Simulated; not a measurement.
**F_i (void) in SnO2 (P4_2/mnm), charge −1**

Aim: the structure, spin and electronic states of F_i (void) in SnO2 (P4_2/mnm) with charge −1. The model is a cell of 72 host atoms with 1 F put in.

Program: an electronic-structure code. Level of theory: plane-wave PAW DFT, r2SCAN; relaxation and single points of a defect supercell at fixed charge in a uniform background. Results are calculated unless marked as measured.

### Step 1. The structure

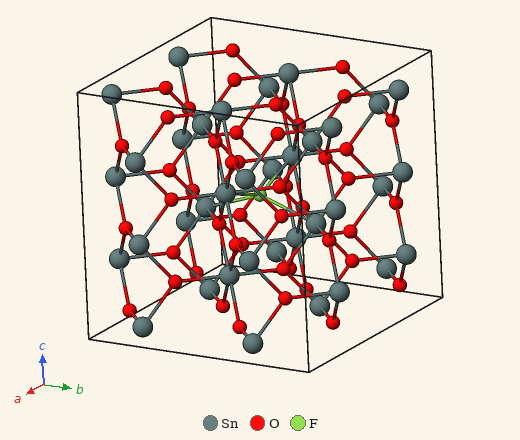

The starting structure, seen slightly off an axis (tin teal, oxygen red, fluorine green). Some periodic images of atoms are drawn too.

The cell holds 73 atoms: 24 Sn, 48 O and 1 F. Cell: a = 9.516 Å, b = 9.516 Å, c = 9.602 Å, α = 90.0°, β = 90.0°, γ = 90.0°. It derives from SnO2 (space group P4_2/mnm). Nearest the centre at fractional (0.000, 0.250, 0.750): F73 at 0.00 Å, O17 at 1.90 Å, O15 at 1.90 Å, O54 at 1.90 Å, O52 at 1.90 Å, Sn32 at 2.51 Å, Sn14 at 2.51 Å, Sn49 at 2.51 Å. The cell carries charge −1.

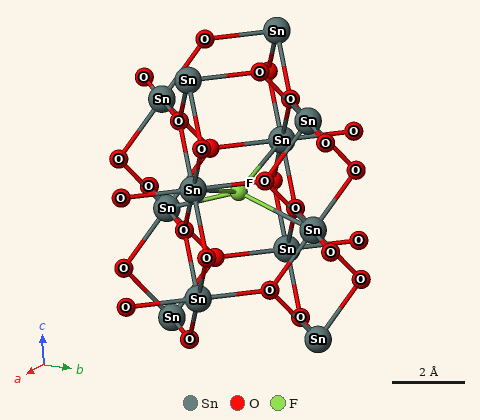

The atoms within 5 Å of the centre.

Known beforehand: the electronic dielectric constant, (4.60, 4.60, 4.91), and the static one, (13.48, 13.48, 10.42), from a response run on this crystal (DFPT, PBEsol) at that run's own cell.

The cell's shortest repeat is 9.5 Å.

### Step 2. Geometry, r2SCAN

Each atom starts 0.05 Å or so off its site in a random direction: a symmetric start keeps its symmetry, and would miss off-centre moves and Jahn–Teller distortions. Forces are taken at one point at (¼, ¼, ¼). The cell holds 1 electron more than the neutral one, with a uniform background that keeps it neutral on the whole.

The input, qm1.relax/input.yaml:

```yaml
crystal:
  lattice:
    - [9.51550307, 0.0, 0.0]
    - [0.0, 9.51550307, 0.0]
    - [0.0, 0.0, 9.60204439]
  atoms:
    - { symbol: Sn, position: [0.25, 0.25, 0.16666667] }
    - { symbol: Sn, position: [0.0, 0.0, 0.0] }
    - { symbol: O, position: [0.09702862, 0.40297138, 0.16666667] }
    - { symbol: O, position: [0.40297138, 0.09702862, 0.16666667] }
    - { symbol: O, position: [0.15297138, 0.15297138, 0.0] }
    - { symbol: O, position: [0.34702862, 0.34702862, 0.0] }
    - { symbol: Sn, position: [0.25, 0.25, 0.5] }
    - { symbol: Sn, position: [0.0, 0.0, 0.33333333] }
    - { symbol: O, position: [0.09702862, 0.40297138, 0.5] }
    - { symbol: O, position: [0.40297138, 0.09702862, 0.5] }
    - { symbol: O, position: [0.15297138, 0.15297138, 0.33333333] }
    - { symbol: O, position: [0.34702862, 0.34702862, 0.33333333] }
    - { symbol: Sn, position: [0.25, 0.25, 0.83333333] }
    - { symbol: Sn, position: [0.0, 0.0, 0.66666667] }
    - { symbol: O, position: [0.09702862, 0.40297138, 0.83333333] }
    - { symbol: O, position: [0.40297138, 0.09702862, 0.83333333] }
    - { symbol: O, position: [0.15297138, 0.15297138, 0.66666667] }
    - { symbol: O, position: [0.34702862, 0.34702862, 0.66666667] }
    - { symbol: Sn, position: [0.25, 0.75, 0.16666667] }
    - { symbol: Sn, position: [0.0, 0.5, 0.0] }
    - { symbol: O, position: [0.09702862, 0.90297138, 0.16666667] }
    - { symbol: O, position: [0.40297138, 0.59702862, 0.16666667] }
    - { symbol: O, position: [0.15297138, 0.65297138, 0.0] }
    - { symbol: O, position: [0.34702862, 0.84702862, 0.0] }
    - { symbol: Sn, position: [0.25, 0.75, 0.5] }
    - { symbol: Sn, position: [0.0, 0.5, 0.33333333] }
    - { symbol: O, position: [0.09702862, 0.90297138, 0.5] }
    - { symbol: O, position: [0.40297138, 0.59702862, 0.5] }
    - { symbol: O, position: [0.15297138, 0.65297138, 0.33333333] }
    - { symbol: O, position: [0.34702862, 0.84702862, 0.33333333] }
    - { symbol: Sn, position: [0.25, 0.75, 0.83333333] }
    - { symbol: Sn, position: [0.0, 0.5, 0.66666667] }
    - { symbol: O, position: [0.09702862, 0.90297138, 0.83333333] }
    - { symbol: O, position: [0.40297138, 0.59702862, 0.83333333] }
    - { symbol: O, position: [0.15297138, 0.65297138, 0.66666667] }
    - { symbol: O, position: [0.34702862, 0.84702862, 0.66666667] }
    - { symbol: Sn, position: [0.75, 0.25, 0.16666667] }
    - { symbol: Sn, position: [0.5, 0.0, 0.0] }
    - { symbol: O, position: [0.59702862, 0.40297138, 0.16666667] }
    - { symbol: O, position: [0.90297138, 0.09702862, 0.16666667] }
    - { symbol: O, position: [0.65297138, 0.15297138, 0.0] }
    - { symbol: O, position: [0.84702862, 0.34702862, 0.0] }
    - { symbol: Sn, position: [0.75, 0.25, 0.5] }
    - { symbol: Sn, position: [0.5, 0.0, 0.33333333] }
    - { symbol: O, position: [0.59702862, 0.40297138, 0.5] }
    - { symbol: O, position: [0.90297138, 0.09702862, 0.5] }
    - { symbol: O, position: [0.65297138, 0.15297138, 0.33333333] }
    - { symbol: O, position: [0.84702862, 0.34702862, 0.33333333] }
    - { symbol: Sn, position: [0.75, 0.25, 0.83333333] }
    - { symbol: Sn, position: [0.5, 0.0, 0.66666667] }
    - { symbol: O, position: [0.59702862, 0.40297138, 0.83333333] }
    - { symbol: O, position: [0.90297138, 0.09702862, 0.83333333] }
    - { symbol: O, position: [0.65297138, 0.15297138, 0.66666667] }
    - { symbol: O, position: [0.84702862, 0.34702862, 0.66666667] }
    - { symbol: Sn, position: [0.75, 0.75, 0.16666667] }
    - { symbol: Sn, position: [0.5, 0.5, 0.0] }
    - { symbol: O, position: [0.59702862, 0.90297138, 0.16666667] }
    - { symbol: O, position: [0.90297138, 0.59702862, 0.16666667] }
    - { symbol: O, position: [0.65297138, 0.65297138, 0.0] }
    - { symbol: O, position: [0.84702862, 0.84702862, 0.0] }
    - { symbol: Sn, position: [0.75, 0.75, 0.5] }
    - { symbol: Sn, position: [0.5, 0.5, 0.33333333] }
    - { symbol: O, position: [0.59702862, 0.90297138, 0.5] }
    - { symbol: O, position: [0.90297138, 0.59702862, 0.5] }
    - { symbol: O, position: [0.65297138, 0.65297138, 0.33333333] }
    - { symbol: O, position: [0.84702862, 0.84702862, 0.33333333] }
    - { symbol: Sn, position: [0.75, 0.75, 0.83333333] }
    - { symbol: Sn, position: [0.5, 0.5, 0.66666667] }
    - { symbol: O, position: [0.59702862, 0.90297138, 0.83333333] }
    - { symbol: O, position: [0.90297138, 0.59702862, 0.83333333] }
    - { symbol: O, position: [0.65297138, 0.65297138, 0.66666667] }
    - { symbol: O, position: [0.84702862, 0.84702862, 0.66666667] }
    - { symbol: F, position: [0.0, 0.25, 0.75] }
  host:
    repeats: [2, 2, 3]
    atoms:
      - { symbol: Sn, position: [0.5, 0.5, 0.5] }
      - { symbol: Sn, position: [0.0, 0.0, 0.0] }
      - { symbol: O, position: [0.19405723, 0.80594277, 0.5] }
      - { symbol: O, position: [0.80594277, 0.19405723, 0.5] }
      - { symbol: O, position: [0.30594277, 0.30594277, 0.0] }
      - { symbol: O, position: [0.69405723, 0.69405723, 0.0] }
total_charge: -1
basis:
  ecutwfc: 500
  xc_grid: 2
hamiltonian:
  xc: r2scan
  pseudopotentials: { kind: paw, paw: { folder: soft_1 } }
kpoints:
  mp_grid: { grid: [1, 1, 1], shift: [0.25, 0.25, 0.25] }
scf:
  occupations: { method: fixed }
  max_iter: 60
output:
  forces: true
  charged_corrections:
    epsilon: [4.6, 4.6, 4.91]
    static_epsilon: [13.48, 13.48, 10.42]
    defect_position: [0.0, 0.25, 0.75]
relax:
  f_tol: 0.02
  max_steps: 80
  random_displacement: { amplitude: 0.05, seed: 6961 }
checkpoint:
  write: "../qm1.relax.run"
  compress: false
  write_wavefunctions: true
  write_every: 100000
```

The run is started by

```sh
> dft run input.yaml --threads 4 --pin off --max-ram 15073MiB --backend cpu --events-out ev --progress --plain --runs-dir out
```

Numbers of over 12 decimals in the logs are rounded to 6 here.

What it wrote:

```text
[... repeated set-up lines and file paths are left out, and long positions are rounded to six places ...]
Engine: dft, x86_64-unknown-linux-gnu
Pseudopotentials: kind: paw
Pseudopotential: Sn, paw, valence charge 14, recommended cutoff 500 eV (meta_gga), soft_1/Sn.paw
Pseudopotential: O, paw, valence charge 6, recommended cutoff 500 eV (meta_gga), soft_1/O.paw
Pseudopotential: F, paw, valence charge 7, recommended cutoff 500 eV (meta_gga), soft_1/F.paw
Functional definition: r2SCAN
  parameter k0 = 0.174
  parameter k1 = 0.065
  parameter a1 = 4.9479
  exchange = r2scan_x(k0 = k0, k1 = k1, a1 = a1)
  correlation = r2scan_c
Crystal: 73 atoms, lattice volume = 869.415 Å³
Basis set: ecut = 500 eV, 22119 PW (Γ), exchange–correlation on 144×144×144 points (8 copies of the dense FFT grid, shifted against one another)
Bands: 389, of which v1, the nominal top of the filled ones, is band 316 counted from 1 (315 counted from 0)
Symmetry: 1 space group operations
k-points: 1
Non-local potential: Sn, projectors of the file, l = 0: 2, l = 1: 2, l = 2: 2, l = 3: 1
Non-local potential: O, projectors of the file, l = 0: 2, l = 1: 2, l = 2: 1
Non-local potential: F, projectors of the file, l = 0: 2, l = 1: 2, l = 2: 1
PAW form: soft (Blöchl's): semilocal exchange-correlation on the pseudo side does not see the compensation charge
PAW frozen core: Sn, regenerated for the run's functional (the file was generated under x = pbe(κ = 0.804, μ = 0.219515), c = pbe(β = 0.066725))
PAW frozen core: O, regenerated for the run's functional (the file was generated under x = pbe(κ = 0.804, μ = 0.219515), c = pbe(β = 0.066725))
PAW frozen core: F, regenerated for the run's functional (the file was generated under x = pbe(κ = 0.804, μ = 0.219515), c = pbe(β = 0.066725))
PAW one-centre angular grid: Sn, 590 points (default); XC on 160 Gauss nodes
PAW one-centre angular grid: O, 302 points (default); XC on 160 Gauss nodes
PAW one-centre angular grid: F, 302 points (default); XC on 160 Gauss nodes
Initial density: superposition of atomic densities (chi_scale 0.1, normalization cell, long waves kept (reshape's long-wave potential 0.54 eV rms))
Initial wavefunctions: pseudopotential atomic-orbital guess
Functional: x = r2scan, c = r2scan; τ floored in thin density (d = 2e-4 eV/Å³)
SCF iter   1: F=—  HF=-173042.430129 eV  |F-HF|=—  |Δ(HF+E_count)|=         —  Δρ=1.56e-1  dr2=3.33e2  dr2_τ=1.24e1  ethr=3.10e-3  ⟨swp⟩=4.0  Hψ=1255  notcnv=0  defer=68
preconditioner: auto → Resta (q_TF=auto, 2.587 Å⁻¹)  ε∞=3.2  [insulator: Δε(μ)=0.206 eV  Ē_g=21.113 eV  n_scr=250 (ndim 8)  ℏωp=31.7 eV  f_vac=0.000  ε∞_Penn≈3.2]
SCF iter   2: F=—  HF=-173051.514181 eV  |F-HF|=—  |Δ(HF+E_count)|=    9.08e0  Δρ=1.20e-1  dr2=9.80e1  dr2_τ=1.01e1  ethr=3.10e-3  ⟨swp⟩=4.0  Hψ=1803  notcnv=0  defer=69
SCF iter   3: F=—  HF=-173028.652655 eV  |F-HF|=—  |Δ(HF+E_count)|=    2.29e1  Δρ=6.40e-2  dr2=3.36e1  dr2_τ=1.03e0  ethr=3.10e-3  ⟨swp⟩=4.0  Hψ=1065  notcnv=0  defer=70
SCF iter   4: F=—  HF=-173025.435026 eV  |F-HF|=—  |Δ(HF+E_count)|=    3.22e0  Δρ=9.43e-2  dr2=9.95e1  dr2_τ=3.40e0  ethr=3.10e-3  ⟨swp⟩=5.0  Hψ=1216  notcnv=0  defer=71  recentre
SCF iter   5: F=—  HF=-173023.042010 eV  |F-HF|=—  |Δ(HF+E_count)|=    2.39e0  Δρ=3.23e-2  dr2=1.14e1  dr2_τ=3.16e-1  ethr=3.10e-3  ⟨swp⟩=4.0  Hψ=997  notcnv=0  defer=69
SCF iter   6: F=—  HF=-173021.114977 eV  |F-HF|=—  |Δ(HF+E_count)|=    1.93e0  Δρ=1.99e-2  dr2=4.90e0  dr2_τ=1.03e-1  ethr=1.80e-3  ⟨swp⟩=2.0  Hψ=741  notcnv=0  defer=70
SCF iter   7: F=—  HF=-173020.345261 eV  |F-HF|=—  |Δ(HF+E_count)|=   7.70e-1  Δρ=1.30e-2  dr2=2.31e0  dr2_τ=5.26e-2  ethr=7.76e-4  ⟨swp⟩=3.0  Hψ=741  notcnv=0  defer=71
SCF iter   8: F=—  HF=-173019.891302 eV  |F-HF|=—  |Δ(HF+E_count)|=   4.54e-1  Δρ=7.21e-3  dr2=3.57e-1  dr2_τ=1.34e-2  ethr=3.66e-4  ⟨swp⟩=4.0  Hψ=578  notcnv=0  defer=70
SCF iter   9: F=—  HF=-173019.903741 eV  |F-HF|=—  |Δ(HF+E_count)|=   1.24e-2  Δρ=4.63e-3  dr2=3.13e-1  dr2_τ=1.02e-2  ethr=5.65e-5  ⟨swp⟩=3.0  Hψ=741  notcnv=0  defer=71
SCF iter  10: F=—  HF=-173019.902266 eV  |F-HF|=—  |Δ(HF+E_count)|=   1.47e-3  Δρ=4.59e-3  dr2=3.02e-1  dr2_τ=4.36e-3  ethr=4.95e-5  ⟨swp⟩=3.0  Hψ=327  notcnv=0  defer=71
SCF iter  11: F=—  HF=-173019.871966 eV  |F-HF|=—  |Δ(HF+E_count)|=   3.03e-2  Δρ=5.03e-4  dr2=1.30e-3  dr2_τ=2.42e-4  ethr=4.78e-5  ⟨swp⟩=3.0  Hψ=331  notcnv=0  defer=71
SCF iter  12: F=—  HF=-173019.873026 eV  |F-HF|=—  |Δ(HF+E_count)|=   1.06e-3  Δρ=5.78e-4  dr2=4.15e-3  dr2_τ=1.12e-4  ethr=2.05e-7  ⟨swp⟩=4.0  Hψ=837  notcnv=0  defer=71
SCF iter  13: F=—  HF=-173019.872779 eV  |F-HF|=—  |Δ(HF+E_count)|=   2.47e-4  Δρ=2.00e-4  dr2=4.44e-4  dr2_τ=1.04e-5  ethr=2.05e-7  ⟨swp⟩=3.0  Hψ=469  notcnv=0  defer=71
SCF iter  14: F=—  HF=-173019.872753 eV  |F-HF|=—  |Δ(HF+E_count)|=   2.65e-5  Δρ=7.42e-5  dr2=6.57e-5  dr2_τ=2.85e-6  ethr=7.02e-8  ⟨swp⟩=3.0  Hψ=391  notcnv=0  defer=71
SCF iter  15: F=—  HF=-173019.872750 eV  |F-HF|=—  |Δ(HF+E_count)|=   3.02e-6  Δρ=3.15e-5  dr2=1.12e-5  dr2_τ=7.14e-7  ethr=1.04e-8  ⟨swp⟩=3.0  Hψ=403  notcnv=0  defer=71
SCF iter  16: F=-173019.872741 eV  HF=-173019.872750 eV  |F-HF|=8.67e-6  |Δ(HF+E_count)|=   2.14e-7  Δρ=2.84e-5  dr2=9.31e-6  dr2_τ=1.65e-7  ethr=1.58e-9  ⟨swp⟩=5.0  Hψ=939  notcnv=0
SCF 1 converged in 16 iterations: F = -173019.872741 eV  dr2 = 9.31e-6
  greatest PAW one-centre occupation: 0.996 electrons in one spin orbital (limit 2), on the Sn atom at site 37 (counted from 0), in its partial waves of l = 2
relax step   1: F+E_penalty+E_count = -173019.87274086 eV  Δ(F+E_penalty+E_count) = +0.000e0 eV  max|allowed force component| = 5.854e0 eV/Å  Δτ_max = 0.0000 Å  (16 SCF iters, dr2 threshold 1.00e-5 eV, accepted)
[... the SCF cycles and remarks between the steps are left out from here to the last step ...]
relax step   2: F+E_penalty+E_count = -173024.59525508 eV  Δ(F+E_penalty+E_count) = -4.723e0 eV  max|allowed force component| = 2.664e0 eV/Å  Δτ_max = 0.1949 Å  (6 SCF iters, dr2 threshold 1.00e-4 eV, accepted)
relax step   3: F+E_penalty+E_count = -173026.34257511 eV  Δ(F+E_penalty+E_count) = -1.747e0 eV  max|allowed force component| = 7.502e-1 eV/Å  Δτ_max = 0.1957 Å  (6 SCF iters, dr2 threshold 1.00e-4 eV, accepted)
relax step   4: F+E_penalty+E_count = -173026.65892169 eV  Δ(F+E_penalty+E_count) = -3.163e-1 eV  max|allowed force component| = 4.962e-1 eV/Å  Δτ_max = 0.2000 Å  (7 SCF iters, dr2 threshold 4.46e-5 eV, accepted)
relax step   5: F+E_penalty+E_count = -173026.69423777 eV  Δ(F+E_penalty+E_count) = -3.532e-2 eV  max|allowed force component| = 6.718e-2 eV/Å  Δτ_max = 0.0762 Å  (6 SCF iters, dr2 threshold 1.95e-5 eV, accepted)
relax step   6: F+E_penalty+E_count = -173026.69763595 eV  Δ(F+E_penalty+E_count) = -3.398e-3 eV  max|allowed force component| = 3.677e-2 eV/Å  Δτ_max = 0.0633 Å  (8 SCF iters, accepted)
relax step   7: F+E_penalty+E_count = -173026.69818263 eV  Δ(F+E_penalty+E_count) = -5.467e-4 eV  max|allowed force component| = 5.839e-2 eV/Å  Δτ_max = 0.0360 Å  (7 SCF iters, accepted)
relax step   8: F+E_penalty+E_count = -173026.69851118 eV  Δ(F+E_penalty+E_count) = -3.285e-4 eV  max|allowed force component| = 1.886e-2 eV/Å  Δτ_max = 0.0083 Å  (5 SCF iters, dr2 threshold 1.02e-6 eV, accepted)
iter 1 solved again at ethr=4.62e-11 eV; its pass at ethr=3.10e-3 eV (dr2=2.92e-7 eV) is discarded
SCF iter   1: F=—  HF=-173026.698511 eV  |F-HF|=—  |Δ(HF+E_count)|=         —  Δρ=6.38e-6  dr2=2.92e-7  dr2_τ=3.35e-8  ethr=4.62e-11  ⟨swp⟩=1.0  Hψ=974  notcnv=0  defer=69
SCF iter   2: F=-173026.698511 eV  HF=-173026.698511 eV  |F-HF|=3.19e-8  |Δ(HF+E_count)|=   2.66e-8  Δρ=3.17e-6  dr2=7.87e-8  dr2_τ=7.11e-9  ethr=1.58e-11  ⟨swp⟩=3.0  Hψ=1352  notcnv=0
SCF 9 converged in 2 iterations: F = -173026.698511 eV  dr2 = 7.87e-8
relax step   9: F+E_penalty+E_count = -173026.69851126 eV  Δ(F+E_penalty+E_count) = -7.922e-8 eV  max|allowed force component| = 1.873e-2 eV/Å  Δτ_max = 0.0000 Å  (2 SCF iters, accepted)
NSCF: frozen V_eff on 1 k-points
the band table was solved once a step of the walk had ended and its energy, with any forces and stress, was formed, with the checks that follow a solve (1677 applications of the Hamiltonian). They found nothing against the state; [...]
iter 1 solved again at ethr=1.25e-11 eV; its pass at ethr=3.10e-3 eV (dr2=7.87e-8 eV) is discarded
SCF iter   1: F=—  HF=-173026.698511 eV  |F-HF|=—  |Δ(HF+E_count)|=         —  Δρ=3.17e-6  dr2=7.87e-8  dr2_τ=7.13e-9  ethr=1.25e-11  ⟨swp⟩=1.0  Hψ=1082  notcnv=0
SCF iter   2: F=-173026.698511 eV  HF=-173026.698511 eV  |F-HF|=1.60e-8  |Δ(HF+E_count)|=   2.71e-8  Δρ=1.96e-6  dr2=3.10e-8  dr2_τ=1.89e-9  ethr=1.25e-11  ⟨swp⟩=3.0  Hψ=1025  notcnv=0
SCF 10 converged in 2 iterations: F = -173026.698511 eV  dr2 = 3.10e-8
NSCF: frozen V_eff on 1 k-points
the band table was solved once a step of the walk had ended and its energy, with any forces and stress, was formed, with the checks that follow a solve (1216 applications of the Hamiltonian). They found nothing against the state; [...]
SCF converged after 2 iterations
Free energy (F): -173026.698511 eV
Harris-Foulkes:  -173026.698511 eV  (|F-HF|=1.60e-8)
Internal energy: -173026.698511 eV  (E = F + TS)
E sigma→0 (E₀):  -173026.698511 eV
Fermi energy:    9.083468 eV
--- Per-component energies (eV) ---
  E_band       = -1861.995179
  E_kinetic    = 12472.922949
  E_local      = -38329.267270  (includes V_loc(G=0)·N_el)
  E_nonlocal   = 6064.226754
  E_hartree    = 17476.254673
  E_xc         = -6241.708698
  E_vxc        = -7036.859934  (∫ρ·V_xc dr)
  E_paw        = -113730.998764  (= ΣΔE_a)
  E_vpaw       = -10427.120990  (= ΣTr[D̂ρ^β])
  E_aug_tail   = 0.015292  (compensation charges beyond the density's cutoff)
  E_vtau       = 441.578740  (kinetic-family band-sum trace: ∫τ·v_τ [+ j·A + Jᵃ·Aᵃ] dr)
  E_ewald      = -50754.226589
  E_core_change = 16.083143  (= ΣΔE_core)
  E_smearing   = -0.000000  (= −TS)
  E_closure    = -0.000000  (closes the sum)
  E_deformation_potential = -17.762029  (in the stress; not in F)
  Σ components = -173026.698511   (vs F -173026.698511, Δ=0.00e0)
--- Forces (eV/Å), atoms counted from 1 ---
  atom   1  Sn    -0.00013594    -0.00321711    -0.00112816
  atom   2  Sn    -0.00239819     0.00113759    -0.00159081
  [... 10 atoms left out ...]
  atom  13  Sn     0.01865394     0.00351253     0.00352005
  atom  14  Sn    -0.00059081    -0.00419263    -0.00550622
  atom  15  O     -0.00012230    -0.00678388     0.00305035
  [... 1 atom left out ...]
  atom  17  O      0.00277215     0.00597048    -0.00296670
  [... 14 atoms left out ...]
  atom  32  Sn    -0.00376190     0.00063693    -0.00018855
  [... 9 atoms left out ...]
  atom  42  O      0.00082928     0.00017495    -0.00219946
  [... 6 atoms left out ...]
  atom  49  Sn    -0.00533330    -0.00035472    -0.00237428
  [... 2 atoms left out ...]
  atom  52  O      0.00486986     0.00442355     0.00454696
  [... 1 atom left out ...]
  atom  54  O     -0.00066110     0.00065850    -0.00101255
  [... 18 atoms left out ...]
  atom  73  F     -0.01187256     0.00300691     0.00111703
  max |Σ_I F_I| component: 2.76e-3 eV/Å
--- Charged-cell corrections in eV (Makov–Payne, q = -1.000 e, ε = [13.480, 13.480, 10.420]) ---
  F (periodic)     = -173026.698511  (uncorrected; the corrections below are reported, never added to it)
  E_corr1          = +0.171879  (monopole, q²α_M/2ε̄L, of the cell on which ε is isotropic)
  F Makov-Payne    = -173026.526632  (F + E_corr1; no measured alignment; for a localised charge, not one spread in a band: unchecked)
  no potential alignment in this run, which stands beside a crystal: run the host's input off dft write-host-input, and read the two finished runs by dft place-levels (neither reads a slab, a wire or a sheet, whose cell leaves a vacuum)
--- Band table (eV) ---
  k-point 0: bands = ["-13.9825", "-12.6402", "-12.6053", "-12.5960", [... 381 left out ...] "20.9462", "21.0043", "21.0228", "21.1383"]
--- Relaxed structure (9 steps of the walk, 9 accepted, 0 SCFs on fresh bases) ---
  F+E_penalty+E_count = -173026.69851126 eV   max|allowed force component| = 1.873e-2 eV/Å
  atoms:
    - { symbol: Sn, position: [0.248604, 0.248631, 0.162639] }
    - { symbol: Sn, position: [-0.005576, -0.002714, 0.001887] }
    [... 10 atoms left out ...]
    - { symbol: Sn, position: [0.238542, 0.248409, 0.826022] }
    - { symbol: Sn, position: [0.001237, 0.010121, 0.671222] }
    - { symbol: O, position: [0.121992, 0.436087, 0.839254] }
    [... 1 atom left out ...]
    - { symbol: O, position: [0.194606, 0.116289, 0.652105] }
    [... 14 atoms left out ...]
    - { symbol: Sn, position: [-0.000486, 0.497882, 0.670107] }
    [... 9 atoms left out ...]
    - { symbol: O, position: [0.852496, 0.345025, -0.003691] }
    [... 6 atoms left out ...]
    - { symbol: Sn, position: [0.752665, 0.247745, 0.830878] }
    [... 2 atoms left out ...]
    - { symbol: O, position: [0.867263, 0.061919, 0.841973] }
    [... 1 atom left out ...]
    - { symbol: O, position: [0.823923, 0.367818, 0.662784] }
    [... 18 atoms left out ...]
    - { symbol: F, position: [0.014472, 0.233722, 0.755739] }
```

Run time: 4.6 min. Hardware: 4 threads of Intel Xeon Platinum 8259CL at 2.50GHz (Skylake/Cascade Lake), shared host; peak memory 2.9 GiB.

(Part 1 of 2 ends here.)

[Logs are printed without paths, hosts, clocks, repeated set-up lines and the standing remarks that a program may print on its own settings, such as how far it seeks lower states.]

[Hosts, paths, dates, database ids (printed as entryN), source tags and the programs' standing remarks are cut or masked in the printed files.]

[A defect's name tells the site on which it was built; relaxed atoms can leave that site.]

[For some hosts the program warned that the k-mesh of the response run may be too coarse for force constants and the static dielectric constant; such warnings are not shown here.]
